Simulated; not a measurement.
Consider ThTe.

Input file:

```
crystal:
  lattice: { a: 3.838, b: 3.838, c: 3.838, alpha: 90.0, beta: 90.0, gamma: 90.0 }
  space_group: 221
  reduce_to_primitive: true
  atoms:
    - { symbol: Th, wyckoff: "1b", position: [0.5, 0.5, 0.5] }
    - { symbol: Te, wyckoff: "1a", position: [0.0, 0.0, 0.0] }
hamiltonian:
  xc: r2scan0
  pseudopotentials: { kind: nc, accuracy: stringent }
kpoints:
  mp_grid: { grid: [5, 5, 5] }
scf:
  occupations: { method: fermi_dirac, width: 0.15 }
  n_extra_bands: 6
output:
  forces: true
  stress: true
  eigenvalues: true
  dos: { projected: false, de: 0.05 }
  write_density: true
  write_potential: true
  elf: true
  volumetric_format: npy
```

Run with:

```sh
dft run input.yaml --threads 2 --pin off --max-ram 5120MiB --backend cpu --events-out ev --progress --plain --runs-dir out
```

Below, planes, directions and counts refer to the conventional cell (a = 3.84 Å, b = 3.84 Å, c = 3.84 Å, α = 90.00°, β = 90.00°, γ = 90.00°).

Space group Pm-3m.

These are results of an electronic-structure code Kohn-Sham DFT of a periodic cell, r2SCAN0, PseudoDojo stringent, not measurements.

> What can the converged electron localisation function tell about the bonding?

Th–Te (3.32 Å): the ELF peaks at about 0.65 in the valence shell of Te, 1.3 Å from its nucleus, and drops to about 0.10 between the two atoms.

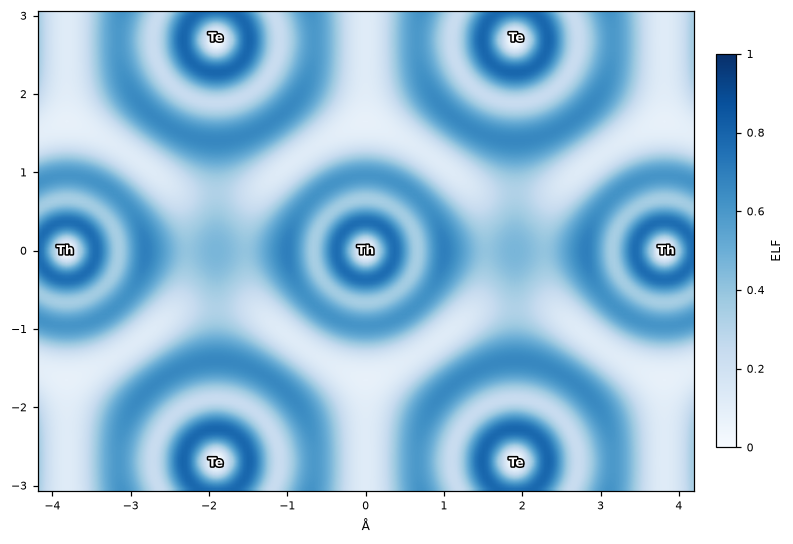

Computed electron localisation function on the (11̄0) plane of the conventional cell. 

Core electrons are replaced by pseudopotentials, and the valence fields are smoothed inside the atomic spheres.

Cost: the run behind this (2 atoms in its input) needed 12 min of wall time on 2 threads of Arm Neoverse V1, with a peak memory of 3.7 GiB. The host was shared, and the program was a development build.
